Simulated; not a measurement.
**Single-point calculation of TaN**

TaN (2 atoms in the cell), computed with DFT r2SCAN, scalar-relativistic, plane waves, PAW, no spin polarisation.

The structure derives from an entry of the Crystallography Open Database. It belongs to a series of runs on one base structure; here: structure reported for this formula (P-6m2, No. 187). Figures and captions count atoms from 1; the log counts them from 0 in places.

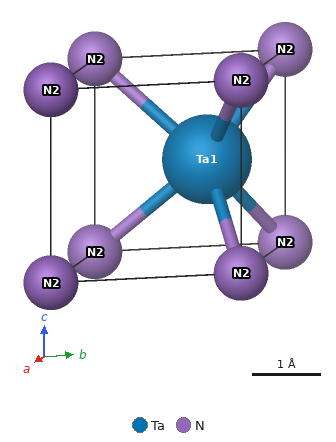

The structure (ball-and-stick view of the cell of the calculation, seen slightly off an axis; atoms are numbered from 1 in the order of the input).

## Input file
```yaml
crystal:
  lattice:
    - [2.9379988584, 0.0, 0.0]
    - [-1.4689994292, 2.5443816477, 0.0]
    - [0.0, 0.0, 2.883]
  atoms:
    - { symbol: Ta, position: [0.3333333333, 0.6666666667, 0.5] }
    - { symbol: "N", position: [0.0, 0.0, 0.0] }
basis:
  ecutwfc: 500
kpoints:
  mp_grid: { grid: [6, 6, 6] }
hamiltonian:
  xc: r2scan
scf:
  occupations: { method: gaussian, width: 0.1 }
  lower_state_search: "off"
output:
  forces: true
  stress: true
  eigenvalues: true
```

Machine: 1 thread of Arm Neoverse N1, 60 GiB of memory available, shared host.

Launch command:
```bash
dft run input.yaml --threads 1 --pin off --max-ram 2560MiB --backend cpu --events-out ev --progress --plain --runs-dir out
```

## The program's output
```
Engine: dft, aarch64-unknown-linux-gnu
Pseudopotentials: kind: paw
Pseudopotential: Ta, paw, valence charge 13, recommended cutoff 500 eV (meta_gga), Ta.paw
Pseudopotential: N, paw, valence charge 5, recommended cutoff 500 eV (meta_gga), N.paw
Functional definition: r2SCAN
  parameter k0 = 0.174
  parameter k1 = 0.065
  parameter a1 = 4.9479
  exchange = r2scan_x(k0 = k0, k1 = k1, a1 = a1)
  correlation = r2scan_c
Crystal: 2 atoms, lattice volume = 21.552 Å³
Basis set: ecut = 500 eV, 551 PW (Γ), exchange–correlation on 96×96×96 points (64 copies of the dense FFT grid, shifted against one another)
Bands: 13, of which v1, the nominal top of the filled ones, is band 9 counted from 1 (8 counted from 0)
Symmetry: 12 space group operations
Space group: P-6m2 (ITA 187), of the structure as read, at distance tolerance 2.8e-5 Å
k-points: 28 of 216 (time reversal used)
Non-local potential: Ta, projectors of the file, l = 0: 3, l = 1: 2, l = 2: 2, l = 3: 1
Non-local potential: N, projectors of the file, l = 0: 2, l = 1: 2, l = 2: 1
PAW form: soft (Blöchl's): semilocal exchange-correlation on the pseudo side does not see the compensation charge
PAW frozen core: Ta, regenerated for the run's functional (the file was generated under x = pbe(κ = 0.804, μ = 0.2195149727645171), c = pbe(β = 0.06672455060314922))
PAW frozen core: N, regenerated for the run's functional (the file was generated under x = pbe(κ = 0.804, μ = 0.2195149727645171), c = pbe(β = 0.06672455060314922))
PAW one-centre angular grid: Ta, 590 points (default); XC on 160 Gauss nodes
PAW one-centre angular grid: N, 302 points (default); XC on 160 Gauss nodes
Initial density: superposition of atomic densities (neutral atoms: chi_scale 0, normalization atom), corrected by the library's trained network
Initial wavefunctions: pseudopotential atomic-orbital guess
Functional: x = r2scan, c = r2scan; τ floored in thin density (d = 2e-4 eV/Å³)
SCF iter   1: F=-10331.797857 eV  HF=-10331.702122 eV  |F-HF|=9.57e-2  |Δ(HF+E_count)|=         —  Δρ=1.09e-2  dr2=9.08e-3  dr2_τ=1.21e-1  ethr=1.77e-3  ⟨swp⟩=5.9  Hψ=2079  notcnv=0
preconditioner: auto → none  [insulator: Δε(μ)=0.198 eV  Ē_g=11.689 eV  σ=0.100 eV  W_gap=0.73  n_scr=8 (ndim 8)  ℏωp=25.3 eV  f_vac=0.000  D(μ)=0.18/eV (n_scr^D=0)  ε∞_Penn≈5.7]
SCF iter   2: F=-10331.802695 eV  HF=-10331.801620 eV  |F-HF|=1.08e-3  |Δ(HF+E_count)|=   9.95e-2  Δρ=7.39e-3  dr2=6.32e-3  dr2_τ=4.87e-4  ethr=5.04e-5  ⟨swp⟩=2.2  Hψ=1010  notcnv=0
SCF iter   3: F=-10331.801537 eV  HF=-10331.804880 eV  |F-HF|=3.34e-3  |Δ(HF+E_count)|=   3.26e-3  Δρ=4.78e-3  dr2=4.27e-3  dr2_τ=6.10e-4  ethr=3.51e-5  ⟨swp⟩=2.0  Hψ=651  notcnv=0
SCF iter   4: F=-10331.803642 eV  HF=-10331.804224 eV  |F-HF|=5.82e-4  |Δ(HF+E_count)|=   6.56e-4  Δρ=1.95e-3  dr2=8.61e-4  dr2_τ=5.28e-5  ethr=2.37e-5  ⟨swp⟩=1.8  Hψ=541  notcnv=0
SCF iter   5: F=-10331.804077 eV  HF=-10331.804080 eV  |F-HF|=2.89e-6  |Δ(HF+E_count)|=   1.44e-4  Δρ=1.62e-4  dr2=5.38e-6  dr2_τ=4.63e-7  ethr=4.78e-6  ⟨swp⟩=2.0  Hψ=567  notcnv=0
SCF iter   6: F=-10331.804079 eV  HF=-10331.804079 eV  |F-HF|=1.37e-7  |Δ(HF+E_count)|=   3.74e-7  Δρ=4.33e-5  dr2=3.67e-7  dr2_τ=2.28e-8  ethr=2.99e-8  ⟨swp⟩=2.1  Hψ=498  notcnv=0
SCF iter   7: F=-10331.804079 eV  HF=-10331.804080 eV  |F-HF|=1.39e-8  |Δ(HF+E_count)|=   2.40e-8  Δρ=1.09e-5  dr2=2.64e-8  dr2_τ=2.08e-9  ethr=5.56e-10  ⟨swp⟩=5.9  Hψ=1739  notcnv=0
SCF 1 converged in 7 iterations: F = -10331.804079 eV  dr2 = 2.64e-8
  greatest PAW one-centre occupation: 0.998 electrons in one spin orbital (limit 2), on the Ta atom at site 0 (counted from 0), in its partial waves of l = 0
SCF converged after 7 iterations
Free energy (F): -10331.804079 eV
Harris-Foulkes:  -10331.804080 eV  (|F-HF|=1.39e-8)
Internal energy: -10331.803242 eV  (E = F + TS)
E sigma→0 (E₀):  -10331.803661 eV
Entropy (-TS):   -0.000838 eV (-0.419 meV/atom)
Fermi energy:    20.454161 eV
--- Per-component energies (eV) ---
  E_band       = -68.272810
  E_kinetic    = 501.337342
  E_local      = -603.798461  (includes V_loc(G=0)·N_el)
  E_nonlocal   = 59.432500
  E_hartree    = 204.031548
  E_xc         = -265.832027
  E_vxc        = -308.536637  (∫ρ·V_xc dr)
  E_paw        = -8552.164806  (= ΣΔE_a)
  E_vpaw       = -140.598576  (= ΣTr[D̂ρ^β])
  E_aug_tail   = 0.000081  (compensation charges beyond the density's cutoff)
  E_vtau       = 15.827324  (kinetic-family band-sum trace: ∫τ·v_τ [+ j·A + Jᵃ·Aᵃ] dr)
  E_ewald      = -1674.023574
  E_core_change = -0.785845  (= ΣΔE_core)
  E_smearing   = -0.000838  (= −TS)
  E_closure    = 0.000000  (closes the sum)
  Σ components = -10331.804079   (vs F -10331.804079, Δ=0.00e0)
--- Forces (eV/Å), atoms counted from 1 ---
  atom   1  Ta    -0.00000000     0.00000000     0.00000000
  atom   2  N      0.00000000     0.00000000     0.00000000
  max |Σ_I F_I| component: 2.22e-16 eV/Å
--- Stress (GPa, compression-positive) ---
       -0.416126       0.000000       0.000000
        0.000000      -0.416126       0.000000
        0.000000       0.000000       0.142449
  P = ⅓ Tr σ = -0.2299 GPa (-2.299 kbar)
--- Band table (eV; the first three rows and the last of 28) ---
  k-point 0: bands = ["-50.1982", "-15.8726", "-15.6040", "-15.6040", "1.4263", "15.3817", "15.3817", "15.8229", "17.0499", "22.6661", "23.9472", "23.9472", "24.4558"]
  k-point 1: bands = ["-50.1848", "-16.1247", "-15.5837", "-15.5837", "1.9745", "14.1157", "15.6026", "15.6026", "18.5341", "22.0023", "22.0023", "23.6074", "25.3693"]
  k-point 2: bands = ["-50.1580", "-16.5995", "-15.5428", "-15.5428", "3.2243", "11.7200", "16.0465", "16.0465", "20.5017", "20.5017", "21.1219", "24.5700", "24.5700"]
  k-point 27: bands = ["-50.0550", "-16.5112", "-16.2311", "-16.1759", "3.4110", "11.7240", "13.3533", "16.0394", "19.6791", "24.9328", "25.3246", "27.1875", "28.2228"]
```

## Key numbers

| quantity | value |
| --- | --- |
| outcome | converged |
| space group (tolerance 0.01 Å) | P-6m2 (187) |
| electrons treated | 18 |
| free energy | −10331.8041 eV |
| Fermi energy | 20.454 eV |
| gap on the k-point mesh | none (metallic) |
| pressure | −0.23 GPa |
| largest force (length of the vector) | under 0.001 eV/Å |
| wall time | 4.7 s |
| peak memory | 0.33 GiB |

## Remarks

Spin–orbit coupling is left out, which matters for Ta.
